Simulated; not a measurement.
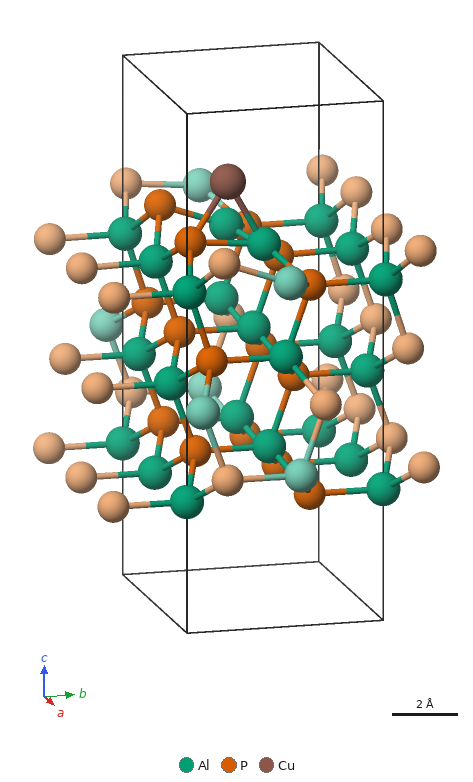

*The structure (ball-and-stick view of the cell of the calculation, with the vacuum cut short, seen slightly off an axis; neighbours outside the cell are drawn fainter).*

**Single-point calculation of Al12CuP12 (part 1 of 2)**

Al12CuP12 (slab, 25 atoms in the cell), computed with DFT PBE, scalar-relativistic, plane waves, PAW, spin-polarised.

The structure derives from a Materials Project entry. It belongs to a series of runs on one base structure; here: Cu at a bridge Al-P site. Figures and captions count atoms from 1; the log counts them from 0 in places.

## Input
```yaml
crystal:
  lattice:
    - [7.72696558, 0.0, 0.0]
    - [0.0, 6.34144315, 0.0]
    - [0.0, 0.0, 30.0470399077]
  atoms:
    - { symbol: Al, position: [0.0, 0.999931, 0.3328114859] }
    - { symbol: Al, position: [0.5, 0.999931, 0.3328114859] }
    - { symbol: P, position: [0.0, 0.625069, 0.3328114859] }
    - { symbol: P, position: [0.5, 0.625069, 0.3328114859] }
    - { symbol: Al, position: [0.25, 0.499931, 0.3699296677] }
    - { symbol: Al, position: [0.75, 0.499931, 0.3699296677] }
    - { symbol: P, position: [0.25, 0.125069, 0.3699296677] }
    - { symbol: P, position: [0.75, 0.125069, 0.3699296677] }
    - { symbol: Al, position: [0.25, 0.999931, 0.4441660227] }
    - { symbol: Al, position: [0.75, 0.999931, 0.4441660227] }
    - { symbol: P, position: [0.25, 0.625069, 0.4441660227] }
    - { symbol: P, position: [0.75, 0.625069, 0.4441660227] }
    - { symbol: Al, position: [-0.0003546381, 0.5031447426, 0.4812833159] }
    - { symbol: Al, position: [0.5003546381, 0.5031447426, 0.4812833159] }
    - { symbol: P, position: [0.0005584672, 0.1262691498, 0.4817218426] }
    - { symbol: P, position: [0.4994415328, 0.1262691498, 0.4817218426] }
    - { symbol: Al, position: [0.0116736737, 1.0080364311, 0.5580220941] }
    - { symbol: Al, position: [0.4883263263, 1.0080364311, 0.5580220941] }
    - { symbol: P, position: [0.0010616839, 0.6286788466, 0.556772181] }
    - { symbol: P, position: [0.4989383161, 0.6286788466, 0.556772181] }
    - { symbol: Al, position: [0.25, 0.4453981092, 0.5766408615] }
    - { symbol: Al, position: [0.75, 0.4738375135, 0.5870417189] }
    - { symbol: P, position: [0.25, 0.1086361975, 0.6021232411] }
    - { symbol: P, position: [0.75, 0.0995303468, 0.5939826998] }
    - { symbol: Cu, position: [0.75, 0.2904040419, 0.6560776809], spin: 0.14 }
basis:
  ecutwfc: 420.0
  fft_grid_basis: typed
kpoints:
  mp_grid: { grid: [8, 10, 1] }
hamiltonian:
  xc: pbe
  pseudopotentials: { kind: paw }
scf:
  occupations: { method: gaussian, width: 0.05 }
output:
  forces: true
  eigenvalues: true
  populations: true
  band_densities:
    - { e_range: [-2.0, -1.0] }
    - { e_range: [-1.0, -0.5] }
    - { e_range: [-0.5, -0.25] }
    - { e_range: [-0.25, 0.0] }
    - { e_range: [0.0, 0.25] }
    - { e_range: [0.25, 0.5] }
    - { e_range: [0.5, 1.0] }
    - { e_range: [1.0, 1.5] }
  band_residual_tolerance: 1.0e-05
  write_potential: true
  elf: true
  write_density: true
  volumetric_format: npy
efield:
  axis: 3
  dipole_correction: true
  ramp_width: 0.04
magnetization:
  spin_polarized: true
checkpoint:
  read: start.run
  write: ck
  compress: false
  write_wavefunctions: false
  write_every: 100000
```

Launch command:
```bash
dft run input.yaml --threads 4 --pin off --max-ram 8847MiB --backend cpu --events-out ev --progress --plain --runs-dir out
```

## Output
```
Warning: checkpoint.read: spin seed differs: saved ff211e4856d8…, current 53e2e2fc303d…; the loaded state replaces the seed-built initial guess (but the starting_ns of a DFT+U solve that opens without the state's occupation matrices), so the run may converge into the producing seed's basin, or, where the symmetry group that follows from this deck's starting moments and starting_ns does not hold the saved magnetisation, lose that magnetisation at its first build. Where atoms have moved since the state was saved, this difference can also decide whether moments are moved with them. A self-consistent run of this deck without the state starts from its starting moments and, under a DFT+U term, its starting_ns
Engine: dft, aarch64-unknown-linux-gnu
Pseudopotentials: kind: paw
Pseudopotential: Al, paw, valence charge 3, recommended cutoff 420 eV (normal), Al.paw
Pseudopotential: P, paw, valence charge 5, recommended cutoff 420 eV (normal), P.paw
Pseudopotential: Cu, paw, valence charge 19, recommended cutoff 420 eV (normal), Cu.paw
Functional definition: PBE
  parameter kappa = 0.804
  parameter beta = 0.06672455060314922
  exchange = pbe_x(kappa = kappa, mu = beta*pi^2/3)
  correlation = pbe_c(beta = beta)
Crystal: 25 atoms, lattice volume = 1472.308 Å³
Basis set: ecut = 420 eV, 28797 PW (Γ), exchange–correlation on 108×90×432 points (8 copies of the dense FFT grid, shifted against one another)
Bands: 83, of which v1, the nominal top of the filled ones, is band 58 counted from 1 (57 counted from 0)
Symmetry: 2 space group operations
k-points: 30 of 80 (time reversal used)
Non-local potential: Al, projectors of the file, l = 0: 2, l = 1: 2, l = 2: 1
Non-local potential: P, projectors of the file, l = 0: 2, l = 1: 2, l = 2: 2
Non-local potential: Cu, projectors of the file, l = 0: 3, l = 1: 2, l = 2: 3, l = 3: 1
PAW form: soft (Blöchl's): semilocal exchange-correlation on the pseudo side does not see the compensation charge
PAW one-centre angular grid: Al, 110 points (default); XC on 64 Gauss nodes
PAW one-centre angular grid: P, 110 points (default); XC on 64 Gauss nodes
PAW one-centre angular grid: Cu, 590 points (default); XC on 64 Gauss nodes
Initial density: read from a saved state, or passed on in memory by an earlier SCF of this step, an earlier step, the calling program or the single point that the run made first
Stability of the state it starts from, as read at its close in the collinear treatment: not read, because the mixer in use, unlike msr1, does not test its closes by its own steps (another_mixer); its run was given moments
Starting moments: Σ|m| = 0.14 μB on 1 of 25 sites; this step starts from the density that it was given
Initial wavefunctions: pseudopotential atomic-orbital guess
Functional: x = pbe(κ = 0.804, μ = 0.2195149727645171), c = pbe(β = 0.06672455060314922)
iter 1 solved again at ethr=8.15e-7 eV; its pass at ethr=3.10e-3 eV (dr2=9.38e-4 eV) is discarded
SCF iter   1: F=—  HF=-22150.325859 eV  |F-HF|=—  |Δ(HF+E_count)|=         —  Δρ=1.11e-5 (↑1.11e-5 ↓6.92e-6)  dr2=2.11e-5  dr2_m=3.69e-7  M=0.999 μB ∫|m|=1.077 μB  β_m=1.20  ethr=8.15e-7  p=0.042 e·Å  D=5.10e-3 V/Å  ΔV_dip=-0.15 eV  dr2_dipole=8.13e-6  V_vac-E_F(+/−)=3.95/4.11 eV  ⟨swp⟩=6.1  Hψ=46561  notcnv=0  defer=1
efield: sawtooth ramp at fractional position 0.9800 (handed on by an earlier solve), width 0.0400; the density the first Hamiltonian is built on has a dipole p = 0.042 e·Å; the dipole correction subtracts the counter field D = 5.10e-3 V/Å, which shifts the + side's vacuum level by -0.15 eV against the − side's; the planar-averaged density in the ramp window peaks in size at 8.6e-7 e/Å³
preconditioner: auto → LDOS  [metal: Δε(μ)=0.036 eV  Ē_g=7.651 eV  σ=0.050 eV  W_gap=0.39  n_scr=134 (ndim 8)  ℏωp=10.0 eV  f_vac=0.586  D(μ)=1.43/eV (n_scr^D=4)]
spin=Collinear: LDOS preconditioning applied to the charge; magnetization (m = ρ↑ − ρ↓) channel mixes plain (no charge-response kernel on spin).
SCF iter   2: F=—  HF=-22150.326028 eV  |F-HF|=—  |Δ(HF+E_count)|=   1.69e-4  Δρ=5.52e-6 (↑5.52e-6 ↓5.52e-6)  dr2=1.03e-5  dr2_m=3.34e-8  M=0.999 μB ∫|m|=1.077 μB  β_m=0.42  ethr=1.84e-8  p=0.042 e·Å  D=5.14e-3 V/Å  ΔV_dip=-0.15 eV  dr2_dipole=4.45e-6  V_vac-E_F(+/−)=3.95/4.11 eV  ⟨swp⟩=2.1  Hψ=7993  notcnv=0
density mixer auto → msr1: a metal under ldos (density of states about μ 0.32 of a free-electron gas's, 134 screened modes)
SCF iter   3: F=—  HF=-22150.326026 eV  |F-HF|=—  |Δ(HF+E_count)|=   1.64e-6  Δρ=5.39e-6 (↑4.44e-6 ↓5.39e-6)  dr2=7.78e-7  dr2_m=2.82e-7  M=0.999 μB ∫|m|=1.078 μB  β_m=0.52  ethr=8.93e-9  p=0.042 e·Å  D=5.20e-3 V/Å  ΔV_dip=-0.16 eV  dr2_dipole=2.53e-7  V_vac-E_F(+/−)=3.95/4.11 eV  ⟨swp⟩=1.4  Hψ=5068  notcnv=0
SCF iter   4: F=—  HF=-22150.326027 eV  |F-HF|=—  |Δ(HF+E_count)|=   8.28e-7  Δρ=3.28e-6 (↑2.27e-6 ↓3.28e-6)  dr2=1.89e-7  dr2_m=7.83e-8  M=0.999 μB ∫|m|=1.078 μB  β_m=0.52  ethr=6.76e-10  p=0.042 e·Å  D=5.21e-3 V/Å  ΔV_dip=-0.16 eV  dr2_dipole=1.01e-8  V_vac-E_F(+/−)=3.95/4.11 eV  ⟨swp⟩=2.4  Hψ=7501  notcnv=0
SCF iter   5: F=—  HF=-22150.326027 eV  |F-HF|=—  |Δ(HF+E_count)|=   2.96e-7  Δρ=2.18e-6 (↑1.70e-6 ↓2.18e-6)  dr2=1.95e-7  dr2_m=1.08e-8  M=0.999 μB ∫|m|=1.078 μB  β_m=0.44  ethr=8.70e-11  p=0.042 e·Å  D=5.20e-3 V/Å  ΔV_dip=-0.16 eV  dr2_dipole=2.39e-8  V_vac-E_F(+/−)=3.95/4.11 eV  ⟨swp⟩=29.7  Hψ=52795  notcnv=0
SCF iter   6: F=—  HF=-22150.326027 eV  |F-HF|=—  |Δ(HF+E_count)|=   3.83e-8  Δρ=7.92e-7 (↑7.92e-7 ↓5.73e-7)  dr2=2.06e-8  dr2_m=4.64e-9  M=0.999 μB ∫|m|=1.078 μB  β_m=0.53  ethr=8.70e-11  p=0.042 e·Å  D=5.19e-3 V/Å  ΔV_dip=-0.16 eV  dr2_dipole=5.23e-9  V_vac-E_F(+/−)=3.95/4.11 eV  ⟨swp⟩=18.4  Hψ=40781  notcnv=0
SCF iter   7: F=—  HF=-22150.326027 eV  |F-HF|=—  |Δ(HF+E_count)|=   2.46e-8  Δρ=4.66e-7 (↑3.03e-7 ↓4.66e-7)  dr2=7.75e-9  dr2_m=9.62e-10  M=0.999 μB ∫|m|=1.077 μB  β_m=0.48  ethr=1.79e-11  p=0.042 e·Å  D=5.19e-3 V/Å  ΔV_dip=-0.16 eV  dr2_dipole=8.54e-11  V_vac-E_F(+/−)=3.95/4.11 eV  ⟨swp⟩=18.2  Hψ=38102  notcnv=0
SCF iter   8: F=—  HF=-22150.326027 eV  |F-HF|=—  |Δ(HF+E_count)|=   1.71e-9  Δρ=1.81e-7 (↑1.81e-7 ↓1.49e-7)  dr2=1.27e-9  dr2_m=3.01e-10  M=0.999 μB ∫|m|=1.077 μB  β_m=0.48  ethr=6.74e-12  p=0.042 e·Å  D=5.19e-3 V/Å  ΔV_dip=-0.16 eV  dr2_dipole=1.27e-10  V_vac-E_F(+/−)=3.95/4.11 eV  ⟨swp⟩=15.3  Hψ=35556  notcnv=0
SCF iter   9: F=-22150.326027 eV  HF=-22150.326027 eV  |F-HF|=4.05e-9  |Δ(HF+E_count)|=   6.54e-9  Δρ=1.20e-7 (↑1.20e-7 ↓1.07e-7)  dr2=3.38e-10  dr2_m=1.52e-10  M=0.999 μB ∫|m|=1.077 μB  ethr=1.10e-12  p=0.042 e·Å  D=5.19e-3 V/Å  ΔV_dip=-0.16 eV  dr2_dipole=5.10e-11  V_vac-E_F(+/−)=3.95/4.11 eV  ⟨swp⟩=17.4  Hψ=33143  notcnv=0
SCF 1 converged in 9 iterations: F = -22150.326027 eV  dr2 = 3.38e-10
  greatest PAW one-centre occupation: 1.000 electrons in one spin orbital (limit 2), on the Cu atom at site 24 (counted from 0), in its partial waves of l = 0
WARN: The output density's exchange-correlation potential varies sharply where the density is thin. Do not read a vacuum level from v_tot or v_xc, or from such a field of the output density. On a cell that repeats whose density bears no net charge and no dipole along the vacuum's axis use v_es (v_loc + v_h of the components); under efield.dipole_correction with no amplitude use v_es + v_field, which holds any external_charges[].barrier, or the levels of the report's work_function block, which leave it out; under a non-zero efield.amplitude the vacuum is tilted and has no level; on a cell that repeats and bears such a dipole with no correction it is tilted too, and efield.dipole_correction with no amplitude gives each side of its ramp a level where efield: is served; in a cell that repeats whose density bears a net charge (total_charge, or a fill off its count) it is curved and has none; of a slab under crystal.periodic whose density bears no net charge use v_es, which has a level on each side, short of where the two are joined; of another it falls or rises all the way out and has none; of a slab beside external_charges read slab_vacuum_level instead, which it has where they leave it neutral. The grid or the basis barely resolves most such structure, and the values can differ between equally converged runs; as a rule a tighter scf.convergence.dr2_threshold does not remove it. Where the density itself ripples (under the LDA too) a higher basis.ecutwfc lessens it. The files hold the spikes' plane waves up to the density's cutoff. Files: v_tot_of_output_density and the like, and their columns of v_z.tsv (output.write_potential); v_xc_of_output_density and the like, and their columns of v_comp_z.tsv (output.write_potential_components). Measured: with its Gaussian average of σ = 0.25 Å subtracted twice, the exchange-correlation potential is over 0.1 eV at 1266 of the grid points where the equally averaged density (valence and model cores) is under 1e-3 e/Å³, and 0.457 eV at the most among them, at an averaged density of 8.8e-4 e/Å³. The input density's (outcome.potential() and, of a run that writes arrays, v_tot and v_xc) is over 0.1 eV, so measured, at 1030 points of its own thin density, 0.457 eV at the most. See output.write_potential in the manual, Limitations
SCF converged after 9 iterations
Magnetization: 0.9986 μB (57.9993 up, 57.0007 down)
Absolute magnetization: 1.0934 μB (∫|ρ↑−ρ↓|, with the PAW one-centre terms)
Spin contamination: 0.0049 ħ² per cell (⟨S²⟩ above its minimum at these occupations)
Per-site moments (μB) at R_I (Å): [(0.00597791024974359, 0.9766089105893977), (0.005977910249743635, 0.9766089105893979), (-0.0008114433387049638, 0.9766089105893977), (-0.000811443338704974, 0.9766089105893979), (0.0005651384767067658, 0.9766088541405656), (0.00032415588447752276, 0.9766088541405656), (0.00019795523359560937, 0.9766088541405656), (0.0012665013925767033, 0.9766088541405656), (0.0028002949565973513, 0.9766088541405656), (0.00040185833053282176, 0.9766088541405656), (0.005908769438118991, 0.9747433151743851), (-5.342677569395296e-5, 0.9728934363047805), (0.0022143157942754203, 0.9728934363047805), (0.002214315794275391, 0.9728934363047809), (0.0035394996157374764, 0.9787833495518979), (0.003539499615737458, 0.9787833495518979), (0.007868830261200188, 0.972149523658029), (0.007868830261200273, 0.972149523658029), (0.009791108949494701, 0.9592074603931365), (0.009791108949494783, 0.9592074603931365), (0.003852235351082774, 0.9358253513009983), (0.04115997038159364, 0.9722019468008233), (0.0015834111709934755, 0.9358253513009983), (0.08163991800786925, 0.9174024859143073), (0.1274790977004076, 0.9174024859143073)]
Free energy (F): -22150.326027 eV
Harris-Foulkes:  -22150.326027 eV  (|F-HF|=4.05e-9)
Internal energy: -22150.324283 eV  (E = F + TS)
E sigma→0 (E₀):  -22150.325155 eV
Entropy (-TS):   -0.001744 eV (-0.070 meV/atom)
Fermi energy:    -0.482972 eV
Dipole field:    D = 0.005185 V/Å  (p = 0.042184 e·Å, saw-weighted, corrected)
Work function:   Φ+ = 3.9519 eV   Φ− = 4.1077 eV
Levels:          The Fermi level and band energies are counted from a zero that moves with the ramp; work functions are not
--- Per-component energies (eV) ---
  E_band       = -1239.680051
  E_kinetic    = 1409.250991
  E_local      = -54325.707138  (includes V_loc(G=0)·N_el)
  E_nonlocal   = 932.918402
  E_hartree    = 26262.919173
  E_xc         = -1295.695893
  E_vxc        = -1179.577185  (∫ρ·V_xc dr)
  E_paw        = -14112.821099  (= ΣΔE_a)
  E_vpaw       = -602.493666  (= ΣTr[D̂ρ^β])
  E_aug_tail   = 0.000295  (compensation charges beyond the density's cutoff)
  E_efield     = 0.000109  (sawtooth field / dipole correction)
  E_vefield    = 0.092388  (∫n·V_field dr)
  E_ewald      = 18978.810876
  E_smearing   = -0.001744  (= −TS)
  E_closure    = -0.000000  (closes the sum)
  Σ components = -22150.326027   (vs F -22150.326027, Δ=0.00e0)
```

Time and hardware: the run behind this (25 atoms in its input) needed 13 min of wall time on 4 threads of Arm Neoverse V1, with a peak memory of 6.4 GiB. The host was shared with other jobs. The program was a development build.
